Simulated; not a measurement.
System: ZrZn.

Input

```
crystal:
  lattice:
    - [3.2210625817, 0.0, 0.0]
    - [0.0, 3.2210625817, 0.0]
    - [0.0, 0.0, 3.2210625817]
  atoms:
    - { symbol: Zr, position: [0.5, 0.5, 0.5] }
    - { symbol: Zn, position: [0.0, 0.0, 0.0] }
basis:
  ecutwfc: 420
kpoints:
  mp_grid: { grid: [14, 14, 14] }
hamiltonian:
  xc: lda
scf:
  occupations: { method: fermi_dirac, width: 0.15 }
output:
  forces: true
  stress: true
  eigenvalues: true
  write_density: true
  write_potential: true
  elf: true
  volumetric_format: npy
relax:
  adjacent_minimum: "off"
  f_tol: 0.001
  max_steps: 60
  cell: { stress_tol: 0.02, p_target: 15.0 }
```

Command:

```sh
dft run input.yaml --threads 1 --pin off --max-ram 3072MiB --backend cpu --events-out ev --progress --plain --runs-dir out
```

Below, planes, directions and counts refer to the conventional cell (a = 3.16 Å, b = 3.16 Å, c = 3.16 Å, α = 90.00°, β = 90.00°, γ = 90.00°).

The fields are those of the run's last geometry, not of the input's.

Space group Pm-3m; computed pressure about 15 GPa in this cell.

The calculation used an electronic-structure code, DFT LDA, scalar-relativistic, plane waves, PAW.

**Predict the valence pseudo-density and electron localisation function between the atoms.**

Zr–Zn (2.73 Å): ρ is about 0.25 e/Å³ halfway; the ELF is about 0.20 at the midpoint (no localised pair shows between them).

**Does the calculation make it a metal, or give it a gap?**

It is metallic or semimetallic at this level of theory: no gap opens.

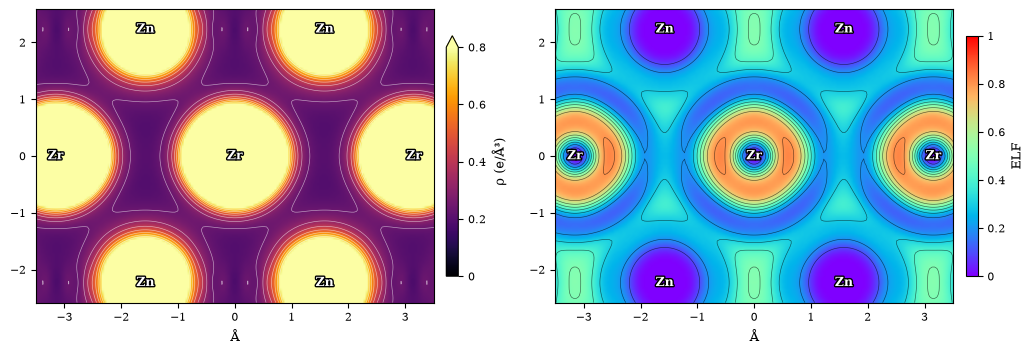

Computed valence pseudo-density and electron localisation function on the (011̄) plane of the conventional cell, in this order. 

The density is the valence pseudo-density of a PAW calculation; it isn't the true density close to the nuclei.

Run time: the LDA cell relaxation behind this (2 atoms in its input) needed 22 s (wall time) on one thread of Arm Neoverse V2, with a peak memory of 0.36 GiB. The host was shared, so the time is rough. The program was a development build.
